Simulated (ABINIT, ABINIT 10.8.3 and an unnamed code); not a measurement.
**Excitons of MgH2O2 (C2) on ever denser meshes**

Aim: follow the lowest exciton of MgH2O2 (C2) as the mesh is refined.

Calculated with ABINIT 10.8.3 and the unnamed code; LDA and many-body steps on it, plane waves.

## Step 1: The starting structure

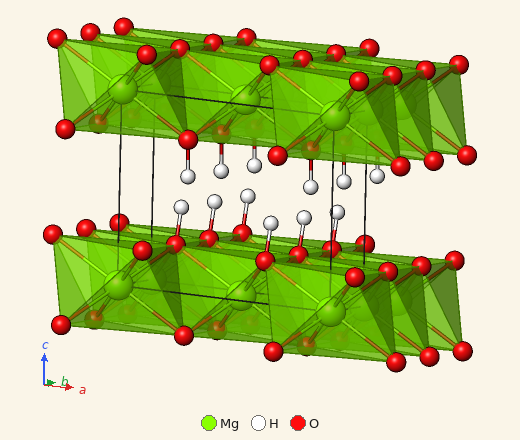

Start, viewed slightly off an axis; magnesium green, hydrogen white, oxygen red. 1×3×1 cells are drawn. This picture shows the conventional cell, with its axes. Some periodic images of atoms are drawn too.

The cell and positions are those that the Materials Project relaxed with its own functionals (PBE, PBE+U or r2SCAN), kept fixed.

## Step 2: Empty states on the mesh, 4×4×2 mesh, 54 bands

This step: ABINIT 10.8.3; DFT, LDA, plane waves, norm-conserving pseudopotentials.

The sums over transitions need many empty states on a uniform mesh; this step solves for them.

run.abi

```
acell 3*1.0 Angstrom
rprim 
  2.757685000000 -1.585117000000 -0.000000000000
  2.757685000000 1.585117000000 0.000000000000
  -0.421957000000 0.000000000000 4.872083000000
ntypat 3
znucl 12 1 8
natom 5
typat 1 2 2 3 3
xred 
  0.969525000000 0.030475000000 0.000000000000
  0.192992000000 0.412424000000 0.592471000000
  0.587576000000 0.807008000000 0.407529000000
  0.283862000000 0.341340000000 0.784642000000
  0.658660000000 0.716138000000 0.215358000000
pp_dirpath "pseudos"
pseudos "Mg.upf, H.upf, O.upf"
ecut 38
ngkpt 4 4 2
nshiftk 1
shiftk 0 0 0
kptopt 1
chksymbreak 0
iscf -2
irdden 1
istwfk *1
nband 54
nbdbuf 4
tolwfr 1e-09
nstep 60
prtvol 0
indata_prefix "in"
outdata_prefix "out"
tmpdata_prefix "tmp"
```

Run with:

```sh
> OMP_NUM_THREADS=1 mpirun -n 4 abinit run.abi > log
```

Numbers of over 12 decimals in the logs are rounded to 6 here.

Log:

```text
.Version 10.8.3 of ABINIT. v10.8.2 released Aug 2026.

 Symmetries : space group C2 (#  5); Bravais mC (1-face-center monocl.)
[... echo of the input left out ...]
== DATASET  1 ==================================================================
-   mpi_nproc: 4, omp_nthreads: 1 (-1 if OMP is not activated)

--- !DatasetInfo
iteration_state: {dtset: 1, }
dimensions: {natom: 5, nkpt: 14, mband: 54, nsppol: 1, nspinor: 1, nspden: 1, mpw: 3246, }
cutoff_energies: {ecut:  38.0, pawecutdg:  -1.0, }
[...]
1.19519    1.32762    1.32861    1.33941    1.37439    1.43414    1.44462    1.54537
   1.55757    1.60532    1.63490    1.73204    1.76793    1.79267    1.81493    1.84489
   1.91012    1.92670    1.93390    1.96159    2.02436    2.06446
 prteigrs : prtvol=0 or 1, do not print more k-points.

== END DATASET(S) ==============================================================
================================================================================

 -outvars: echo values of variables after computation  --------
            nband          54
             nkpt          14
          spgroup           5
 [... the other variables as echoed above ...]

 Calculation completed.
```

It took 13 s on 4 MPI ranks of Intel Xeon Platinum 8488C (Sapphire Rapids), shared host; peak memory 0.33 GiB; 52 s of CPU time.

This step gave:

- gap: 3.968 eV
- k of the valence top: 0, 0, 0
- k of the conduction bottom: 0, 0, 0
- least direct gap: 3.968 eV
- k points computed: 14
- lowest point of the top converged band, above the valence top: 47.96 eV

On this mesh the gap is 3.968 eV.

The density comes from a self-consistent run that is not shown.

## Step 3: Screening, 4×4×2 mesh, 50 bands, screening to 119.7 eV

The RPA dielectric matrix is built and inverted for each q.

This step: RPA screening on LDA, plane waves, norm-conserving pseudopotentials.

Changes to run.abi since step 2:

```diff
@@ -23,10 +23,11 @@
 chksymbreak 0
-iscf -2
-irdden 1
 istwfk *1
-nband 54
-nbdbuf 4
-tolwfr 1e-09
-nstep 60
-prtvol 0
+occopt 1
+irdwfk 1
+optdriver 3
+nband 50
+ecuteps 4.4
+inclvkb 2
+awtr 1
+symchi 1
 indata_prefix "in"
```

Log:

```text
.Version 10.8.3 of ABINIT. v10.8.2 released Aug 2026.

 Symmetries : space group C2 (#  5); Bravais mC (1-face-center monocl.)
[... echo of the input left out ...]
== DATASET  1 ==================================================================
-   mpi_nproc: 4, omp_nthreads: 1 (-1 if OMP is not activated)

--- !DatasetInfo
iteration_state: {dtset: 1, }
dimensions: {natom: 5, nkpt: 14, mband: 50, nsppol: 1, nspinor: 1, nspden: 1, mpw: 3246, }
cutoff_energies: {ecut:  38.0, pawecutdg:  -1.0, }
[...]
--------------------------------------------------------------------------------
[... chi0 elements left out ...]
 For q-point:  0.000010 0.000020 0.000030
  dielectric constant =   2.5986
  dielectric constant without local fields =   2.8086

  Average fulfillment of the sum rule on Im[epsilon] for q-point    1 :     41.03  [%]
[... wings left out ...]
  q-point number  2        q = ( 0.250000, 0.000000, 0.000000) [r.l.u.]
--------------------------------------------------------------------------------
[... chi0 elements left out ...]
  Average fulfillment of the sum rule on Im[epsilon] for q-point    2 :     50.73  [%]

 [... 12 further q-points ...]
```

It took 16 s on 4 MPI ranks; peak memory 0.82 GiB; 63 s of CPU time.

This step gave:

```yaml
eps_infinity_with_local_fields_on_this_mesh_along_the_program_s_q_direction: 2.599
the_same_without_local_fields: 2.809
plasma_frequency: 27.87 eV
plane_waves_in_the_screening_matrix: 125
```

Local fields lower ε∞ by 7 %. On a Γ-centred mesh this coarse the value itself is usually too large, while a short band sum pulls it down.

## Step 4: Self-energy, 4×4×2 mesh, 50 bands, screening to 119.7 eV

The self-energy is evaluated for the states that the input lists, and the levels follow from it, in one-shot runs by the linearised quasiparticle equation.

This step: G0W0 on LDA, plane waves, norm-conserving pseudopotentials.

Changes to run.abi since step 3:

```diff
@@ -26,8 +26,15 @@
 irdwfk 1
-optdriver 3
+optdriver 4
 nband 50
+gwcalctyp 0
+ecutsigx 38
+symsigma 1
+nkptgw 1
+kptgw 
+  0.0000000000 0.0000000000 0.0000000000
+bdgw 
+  11 14
 ecuteps 4.4
-inclvkb 2
-awtr 1
-symchi 1
+irdscr 1
+ppmodel 1
 indata_prefix "in"
```

Log:

```text
.Version 10.8.3 of ABINIT. v10.8.2 released Aug 2026.

 Symmetries : space group C2 (#  5); Bravais mC (1-face-center monocl.)
[... echo of the input left out ...]
== DATASET  1 ==================================================================
-   mpi_nproc: 4, omp_nthreads: 1 (-1 if OMP is not activated)

--- !DatasetInfo
iteration_state: {dtset: 1, }
dimensions: {natom: 5, nkpt: 14, mband: 50, nsppol: 1, nspinor: 1, nspden: 1, mpw: 3246, }
cutoff_energies: {ecut:  38.0, pawecutdg:  -1.0, }
[...]
12   0.279 -19.664 -25.588   4.401   0.806  -0.240 -20.892  -1.228  -0.949
       13   4.247 -11.595  -6.750  -2.909   0.863  -0.159  -9.924   1.671   5.917
       14   8.714  -9.711  -4.378  -3.233   0.871  -0.148  -7.882   1.829  10.543

== END DATASET(S) ==============================================================
================================================================================

 -outvars: echo values of variables after computation  --------
           etotal      0.0000000000E+00
            nband          50
             nkpt          14
          spgroup           5
 [... the other variables as echoed above ...]

 Calculation completed.
```

Run time: 2.9 s. Hardware: 4 MPI ranks; peak memory 0.16 GiB.

Numbers from this step:

* G0W0 gap on the points computed: 6.866 eV
* starting gap on the mesh: 3.968 eV
* k of the valence top: 0, 0, 0
* k of the conduction bottom: 0, 0, 0
* least direct G0W0 gap on the computed points: 6.866 eV

The gap on the mesh goes from 3.97 eV to 6.87 eV, a correction of +2.90 eV.

The gap opens by 2.898 eV; the next steps shift the empty bands rigidly by 2.898 eV.

## Step 5: Excitons

Light makes an electron and a hole together. The Bethe-Salpeter equation adds their screened attraction and their exchange, in a window of bands around the gap.

This step: Bethe-Salpeter equation on LDA with a scissors shift, plane waves, norm-conserving pseudopotentials.

Changes to run.abi since step 4:

```diff
@@ -26,15 +26,17 @@
 irdwfk 1
-optdriver 4
-nband 50
-gwcalctyp 0
-ecutsigx 38
-symsigma 1
-nkptgw 1
-kptgw 
-  0.0000000000 0.0000000000 0.0000000000
-bdgw 
-  11 14
-ecuteps 4.4
+optdriver 99
+bs_calctype 1
+mbpt_sciss 2.898 eV
+bs_loband 8
+nband 14
+bs_exchange_term 1
+bs_coulomb_term 11
+bs_coupling 0
+bs_algorithm 1
+bs_freq_mesh 0 13 0.1 eV
+zcut 0.15 eV
+ecuteps 4
+ecutwfn 19
+inclvkb 2
 irdscr 1
-ppmodel 1
 indata_prefix "in"
```

Log:

```text
.Version 10.8.3 of ABINIT. v10.8.2 released Aug 2026.

 Symmetries : space group C2 (#  5); Bravais mC (1-face-center monocl.)
[... echo of the input left out ...]
== DATASET  1 ==================================================================
-   mpi_nproc: 4, omp_nthreads: 1 (-1 if OMP is not activated)

--- !DatasetInfo
iteration_state: {dtset: 1, }
dimensions: {natom: 5, nkpt: 14, mband: 14, nsppol: 1, nspinor: 1, nspden: 1, mpw: 1148, }
cutoff_energies: {ecut:  19.0, pawecutdg:  -1.0, }
electrons: {nelect:   2.40000000E+01, charge:   0.00000000E+00, occopt:   1.00000000E+00, tsmear:   1.00000000E-02, }

 Exciton: Calculation of dielectric properties by solving the Bethe-Salpeter equation
 in frequency domain and reciprocal space on a transitions basis set.
 Based on a program developed by L. Reining, V. Olevano, F. Sottile,
 S. Albrecht, and G. Onida. Incorporated in ABINIT by M. Giantomassi.

.Using double precision arithmetic ; gwpc =  8

[... cell and pseudopotentials left out ...]
--------------------------------------------------------------------------------

 ==== K-mesh for the wavefunctions ====
 Number of points in the irreducible wedge :    14
[... list of points left out ...]
 Together with  2 symmetry operations and time-reversal symmetry
 yields    32 points in the full Brillouin Zone.

 ==== Q-mesh for the screening function ====
 Number of points in the irreducible wedge :    14
[... list of points left out ...]
 Together with  2 symmetry operations and time-reversal symmetry
 yields    32 points in the full Brillouin Zone.

 vcoul_init : cutoff-mode = AUXILIARY_FUNCTION
 q-points for optical limit:   1
     1)      0.000010    0.000020    0.000030
 setmesh: FFT mesh size selected  =    18x   18x   27
          total number of points  =         8748

 ==== Fundamental parameters for the solution of the Bethe-Salpeter equation: ====
 Algorithm: Direct diagonalization.
 Dimension of the v, W matrices,  npweps  = 109
 Cutoff for the wavefunctions,    npwwfn  = 1141
 Number of k-points in the IBZ,   nkibz   = 14
 Highest empty band included,     nband   = 14
 === Spin UP ===
 Number of resonant transitions          320
 Lowest occupied state                   8
 Highest occupied state                  12
 Lowest unoccupied state                 13
 Highest unoccupied state                14
 Minimum frequency [eV]           Emin    =   0.00
 Maximum frequency [eV]           Emax    =  13.00
 Frequency step [eV]              dE      =   0.10
 Lorentzian broadening [eV]       eta     =   0.15
 RPA L0 with KS energies and KS wavefunctions
 Scissors operator energy [eV] =          2.90
 Local fields effects (v term) included
 Excitonic effects (W term) included
 Full W_GG' included
 W is read from an external SCR file
 Resonant-only calculation (Hermitian case)

 Calculating epsilon_Macro(q-->0,w), along the following directions:
 q = (  0.825878  0.000000  0.000000) [r.l.u.]
 q = (  0.000000  0.825878  0.000000) [r.l.u.]
 q = (  0.000000  0.000000  1.465324) [r.l.u.]
 q = (  0.829399  0.829399 -0.126907) [r.l.u.]
 q = ( -0.476739  0.476739 -0.000000) [r.l.u.]
 q = (  0.000000  0.000000  1.465324) [r.l.u.]
 Number of electrons calculated from density =   23.9421; Expected =   24.0000
 average of density, n =  0.083294
 r_s =    1.4205
 omega_plasma =   27.8396 [eV]

. Writing resonant excitonic Hamiltonian on file out_BSR; file size=   0.00 [Gb].
 Direct diagonalization of the resonant excitonic Hamiltonian, Matrix size= 320
. Using LAPACK sequential version.
 Excitonic eigenvalues in eV up to n=   32
   5.42384   5.46157   5.89887   5.93507   6.99391   7.13521   7.14630   7.22837
   7.40033   7.51633   7.52816   7.57792   7.62946   7.64529   7.87456   7.92000
   8.05844   8.10279   8.15755   8.25176   8.29228   8.32976   8.35669   8.37754
   8.41120   8.42282   8.47422   8.49936   8.55689   8.62351   8.66484   8.68837

 First excitonic eigenvalue=    5.42 [eV]
 Last  excitonic eigenvalue=   16.52 [eV]

 GW  direct gap       6.87  0.00 [eV]
 EXC direct gap       5.42  0.00 [eV]
 EXC binding energy   1.44  0.00 [eV]

 Excitonic eigenvalues up to the GW energy gap [eV]
  1 (  5.42  0.00)
  2 (  5.46  0.00)
  3 (  5.90  0.00)
  4 (  5.94  0.00)

 Macroscopic dielectric function:
 omega [eV] <KS_RPA_nlf>  <GW_RPA_nlf>  <BSE>
   0.0000   1.9227   0.0000   1.6672   0.0000   1.8375   0.0000
   0.1000   1.9229   0.0006   1.6673   0.0002   1.8377   0.0004
   0.2000   1.9235   0.0012   1.6674   0.0004   1.8381   0.0008
   0.3000   1.9245   0.0018   1.6678   0.0006   1.8388   0.0012
   0.4000   1.9259   0.0024   1.6682   0.0007   1.8397   0.0017
   0.5000   1.9278   0.0031   1.6687   0.0009   1.8410   0.0021
   0.6000   1.9300   0.0037   1.6694   0.0011   1.8425   0.0025
   0.7000   1.9327   0.0044   1.6702   0.0013   1.8443   0.0030
   0.8000   1.9359   0.0051   1.6712   0.0015   1.8464   0.0034
   0.9000   1.9395   0.0058   1.6722   0.0017   1.8488   0.0039

 Writing KS-RPA macroscopic dielectric function without local fields to file: out_RPA_NLF_MDF
 Writing GW-RPA macroscopic dielectric function without local fields to file: out_GW_NLF_MDF
 Writing EXC Macroscopic dielectric function to file: out_EXC_MDF

== END DATASET(S) ==============================================================
================================================================================

 -outvars: echo values of variables after computation  --------
           etotal      0.0000000000E+00
            nband          14
             nkpt          14
          spgroup           5
 [... the other variables as echoed above ...]

 Calculation completed.
```

Run time: 4.1 s. Hardware: 4 MPI ranks; peak memory 0.35 GiB; 16 s of CPU time.

This step gave:

| Item | Value |
| --- | --- |
| direct gap of the transition levels | 6.866 eV |
| transitions in the window | 320 |
| first strong exciton (over a fiftieth of the strongest listed) | 5.424 eV |
| lowest state | 5.424 eV |
| binding of the lowest state below the direct gap | 1.442 eV |
| Coulomb term of one mesh cell | 1.419 eV |

The binding is 1.0 times the screened Coulomb term of one mesh cell (1.42 eV), so it is not shown settled.

The lowest state lies at 5.424 eV, 1.442 eV under the direct gap.

Lines within 3 meV are set at the lowest of them, and the highest group, which the list may cut short, is left out; lines within 3 meV are set at the lowest of them, and the highest group, which the list may cut short, is left out. Lines of the exciton spectrum (strongest = 100):

```tsv
position (eV)	oscillator strength, relative
5.424	100
5.462	88
5.899	0.6
5.935	13
6.994	0.3
7.135	94
7.146	3.9
7.228	80
7.400	0.4
7.516	0.8
7.528	0.1
7.578	1.0
7.630	0.2
7.645	0.1
```

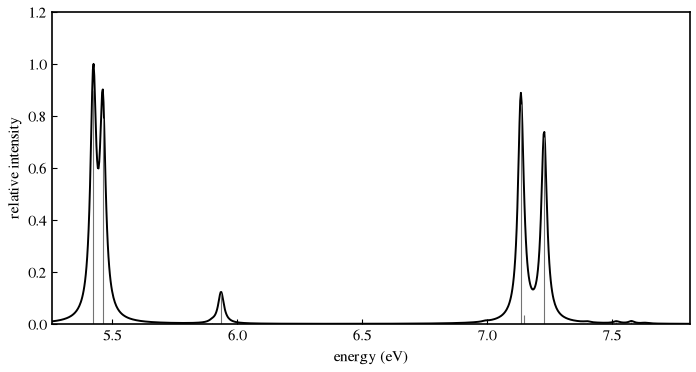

The exciton spectrum, broadened with Lorentzians of width 0.028 eV; bars mark the lines.

The ε₂ has structure finer than the step of the table below, so its rows give means over 1 eV, whole bins alone (the curve runs from 0 to 13 eV). Peaks (eV: height): BSE 5.4: 3.06, 7.2: 2.88, 8.7: 1.44, 9.4: 1.77, 10.5: 2.67, 11.2: 1.68; no electron-hole interaction 6.9: 1.73, 8.9: 2.03, 10.1: 1.53, 10.5: 1.47, 12.5: 2.64; Kohn-Sham, no shift 4.0: 1.73, 6.0: 2.03, 7.2: 1.53, 7.6: 1.47, 9.6: 2.64, 10.8: 2.42, 11.7: 1.33.

Mean over the three Cartesian directions of q; broadening 0.15 eV; transition window only. Limits: finite bands, cutoff and mesh; coarse k mesh; exciton not shown settled in the k mesh. The ε₂ by photon energy; means over each step:

```tsv
photon energy (eV)	BSE	no electron-hole interaction	Kohn-Sham, no shift
1	0.00430	0.00187	0.00660
2	0.0101	0.00406	0.0178
3	0.0208	0.00703	0.0679
4	0.0550	0.0119	0.720
5	0.898	0.0230	0.183
6	0.708	0.0894	1.05
7	1.25	0.728	0.997
8	0.608	0.193	1.31
9	1.34	1.09	1.78
10	1.54	1.08	1.91
11	1.58	1.32	1.74
12	1.45	1.87	0.924
```

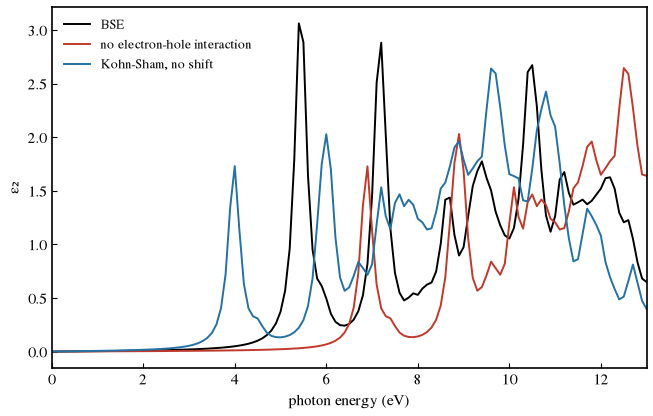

ε₂, plotted against photon energy.

## Step 6: Triplet (no exchange term)

Changes to run.abi since step 5:

```diff
@@ -29,5 +29,5 @@
 mbpt_sciss 2.898 eV
-bs_loband 8
+bs_loband 9
 nband 14
-bs_exchange_term 1
+bs_exchange_term 0
 bs_coulomb_term 11
@@ -35,3 +35,3 @@
 bs_algorithm 1
-bs_freq_mesh 0 13 0.1 eV
+bs_freq_mesh 0 11 0.1 eV
 zcut 0.15 eV
```

Log:

```text
.Version 10.8.3 of ABINIT. v10.8.2 released Aug 2026.

 Symmetries : space group C2 (#  5); Bravais mC (1-face-center monocl.)
[... echo of the input left out ...]
== DATASET  1 ==================================================================
-   mpi_nproc: 4, omp_nthreads: 1 (-1 if OMP is not activated)

--- !DatasetInfo
iteration_state: {dtset: 1, }
dimensions: {natom: 5, nkpt: 14, mband: 14, nsppol: 1, nspinor: 1, nspden: 1, mpw: 1148, }
cutoff_energies: {ecut:  19.0, pawecutdg:  -1.0, }
electrons: {nelect:   2.40000000E+01, charge:   0.00000000E+00, occopt:   1.00000000E+00, tsmear:   1.00000000E-02, }

 Exciton: Calculation of dielectric properties by solving the Bethe-Salpeter equation
 in frequency domain and reciprocal space on a transitions basis set.
 Based on a program developed by L. Reining, V. Olevano, F. Sottile,
 S. Albrecht, and G. Onida. Incorporated in ABINIT by M. Giantomassi.

.Using double precision arithmetic ; gwpc =  8

[... cell and pseudopotentials left out ...]
--------------------------------------------------------------------------------

 ==== K-mesh for the wavefunctions ====
 Number of points in the irreducible wedge :    14
[... list of points left out ...]
 Together with  2 symmetry operations and time-reversal symmetry
 yields    32 points in the full Brillouin Zone.

 ==== Q-mesh for the screening function ====
 Number of points in the irreducible wedge :    14
[... list of points left out ...]
 Together with  2 symmetry operations and time-reversal symmetry
 yields    32 points in the full Brillouin Zone.

 vcoul_init : cutoff-mode = AUXILIARY_FUNCTION
 q-points for optical limit:   1
     1)      0.000010    0.000020    0.000030
 setmesh: FFT mesh size selected  =    18x   18x   27
[...]
Number of electrons calculated from density =   23.9421; Expected =   24.0000
 average of density, n =  0.083294
 r_s =    1.4205
 omega_plasma =   27.8396 [eV]

. Writing resonant excitonic Hamiltonian on file out_BSR; file size=   0.00 [Gb].
 Direct diagonalization of the resonant excitonic Hamiltonian, Matrix size= 256
. Using LAPACK sequential version.
 Excitonic eigenvalues in eV up to n=   32
   5.36752   5.40879   5.83559   5.86778   6.94892   7.03994   7.07924   7.13647
   7.39717   7.49988   7.50821   7.57492   7.62414   7.64210   7.82222   7.86493
   8.05036   8.08075   8.13382   8.24094   8.29017   8.32702   8.33984   8.36932
   8.40443   8.40855   8.42795   8.45693   8.51068   8.55227   8.61463   8.66635

 First excitonic eigenvalue=    5.37 [eV]
 Last  excitonic eigenvalue=   14.28 [eV]

 GW  direct gap       6.87  0.00 [eV]
 EXC direct gap       5.37  0.00 [eV]
 EXC binding energy   1.50  0.00 [eV]

 Excitonic eigenvalues up to the GW energy gap [eV]
  1 (  5.37  0.00)
  2 (  5.41  0.00)
  3 (  5.84  0.00)
  4 (  5.87  0.00)

 Macroscopic dielectric function:
 omega [eV] <KS_RPA_nlf>  <GW_RPA_nlf>  <BSE>
   0.0000   1.7990   0.0000   1.5702   0.0000   1.7460   0.0000
   0.1000   1.7992   0.0006   1.5702   0.0002   1.7462   0.0004
   0.2000   1.7998   0.0011   1.5704   0.0003   1.7466   0.0008
[...]
0.8000   1.8114   0.0048   1.5738   0.0014   1.7551   0.0035
   0.9000   1.8148   0.0055   1.5748   0.0015   1.7576   0.0039

 Writing KS-RPA macroscopic dielectric function without local fields to file: out_RPA_NLF_MDF
 Writing GW-RPA macroscopic dielectric function without local fields to file: out_GW_NLF_MDF
 Writing EXC Macroscopic dielectric function to file: out_EXC_MDF

== END DATASET(S) ==============================================================
================================================================================

 -outvars: echo values of variables after computation  --------
           etotal      0.0000000000E+00
            nband          14
             nkpt          14
          spgroup           5
 [... the other variables as echoed above ...]

 Calculation completed.
```

It took 3.6 s on 4 MPI ranks; peak memory 0.33 GiB.

The lowest triplet lies at 5.368 eV; without spin-orbit coupling triplets are dark, so no spectrum is read.

(Continued in part 2 of 3.)

[Paths, hosts, dates, memory and timing lines, banners, echoed tables and standing remarks are left out of the program output.]

[Logs are printed without paths, hosts, clocks, repeated set-up lines and the standing remarks that a program may print on its own settings, such as how far it seeks lower states.]

[Runs of the session that timed out or met a known fault of the program may be left out.]

[Hosts, paths, dates, database ids (printed as entryN), source tags and the programs' standing remarks are cut or masked in the printed files.]

[G0W0 gaps are taken among the corrected bands and points alone; a level outside them can change the order at an edge.]

[Where the unnamed code stands beside ABINIT at settings called matched, ABINIT's density can come from a denser mesh and the files from another edition; pairs whose starting gaps differed by over 0.03 eV were left out, so agreement reads better than it is.]
